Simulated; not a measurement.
Below: the site moment of LiCu2O2, space group Pnma.

Level of theory: PBEsol with U = 6 eV on Cu d; plane-wave spin-polarised DFT, collinear, default PAW files, self-consistent single point. Settings: cutoff 420 eV, 3×12×4 k-mesh, Fermi-Dirac occupations, smearing width 0.05 eV, search for lower states off, initial order antiferro q=(1/2,0,0) +--++--+-+-+-+-+, supercell matrix ([2, 0, 0], [0, 1, 0], [0, 0, 1]), start orbitals matrices of the lowest run so far, starting moments on Cu, summing to 0 μB. Functional: PBEsol with U = 6 eV on Cu d. The state is antiferromagnetic and need not be the lowest. Moments collapse or turn in other orders of this system. The cell is a computed entry of a database, at its computed volume; whether it is the phase that this substance takes at low temperature was not checked, so the results belong to this structure alone. The program's own search for lower states was off in the run that this rests on.

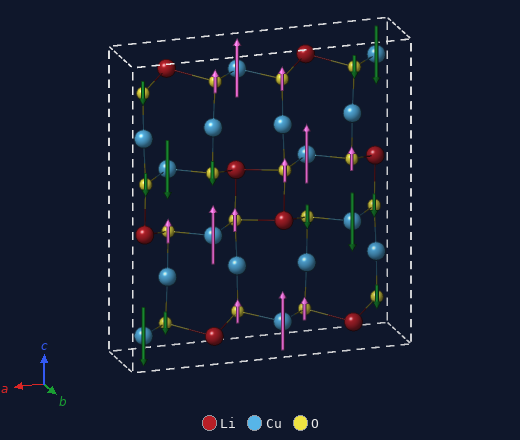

Site moment as arrows, the longest 0.575 μB. Up and down stand for the sign. Arrows give size and sign along the axis of quantisation, drawn up and down the page. Each arrow also spans its atom, so small moments look longer than they are. The two directions have two colours.

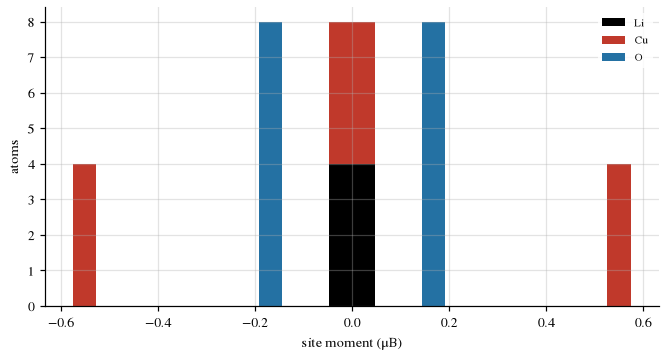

Site moment as a stacked histogram.

**Question.** Describe the result.

Opposed moments of equal size cancel, so the cell has no net moment. Of the site moment by atom, the largest in size is 0.575 μB, on Cu9.

Run time: 10 s on 1 × NVIDIA GB200 (shared by up to 2 runs) with 32 threads of Arm Neoverse V2, shared host (SCF, PBEsol+U, spin-polarised, LiCu2O2, 40 atoms, k-mesh 3×12×4, cutoff 420 eV).

[Hosts, paths, dates, database ids (printed as entryN), source tags and the programs' standing remarks are cut or masked in the printed files.]

[Where a cell is said to come from a database of computed structures, the database is the Materials Project.]
